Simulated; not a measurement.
# Density of states and valence spectrum of Zr₂Al

Zr₂Al, hexagonal, space group P6₃/mmc (No. 194), with a = 4.900 Å and c = 5.936 Å. Computed with r²SCAN (a plane-wave cutoff of 500 eV and 12 × 12 × 6 k-points); the density of states was taken on 12 × 12 × 8 k-points. Each shell's density of states is weighted with its atomic cross section and its angular factor (unpolarised light, analyser at 60°) and broadened (Gaussian of 0.45 eV, Lorentzian of 0.2 eV).

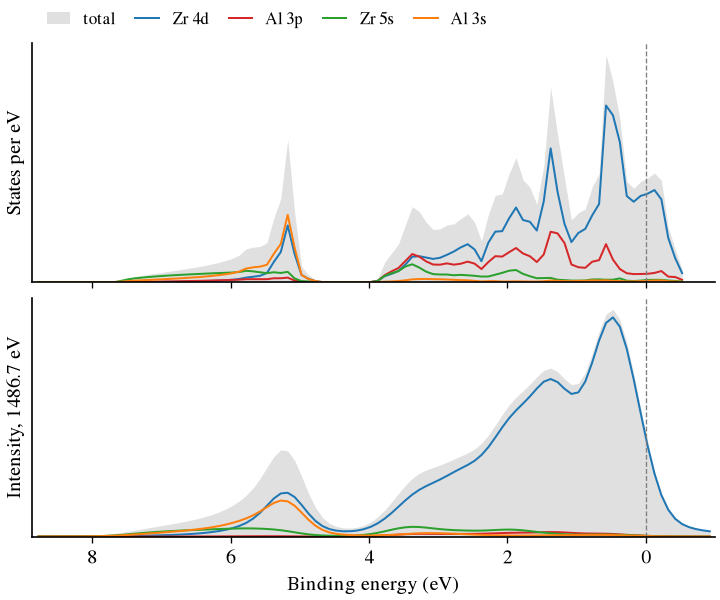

Of the filled states in the plot 58 % are Zr 4d, but they give 83 % of the intensity that these states yield at 1486.7 eV, since their cross section per electron is the larger one. In the plot the spectrum peaks at 0.5 eV (Zr 4d, 96 %), 1.4 eV (Zr 4d, 94 %) and 5.3 eV (Zr 4d, 50 %). Another strong line lies outside the plot: Zr 4p at 27.5 eV.

Kohn–Sham levels stand in for ionisation energies here, which is an approximation. The structure is taken as given: this run doesn't tell whether it is the form that the compound takes at room conditions.

Measured cost: 25 s on 4 threads of Intel Xeon Platinum 8259CL at 2.50GHz (Skylake/Cascade Lake), shared host (SCF, states at listed k-points, bands and DOS, r2SCAN, Zr2Al, 6 atoms, k-mesh 12×12×6, cutoff 500 eV, dense mesh 12×12×8).
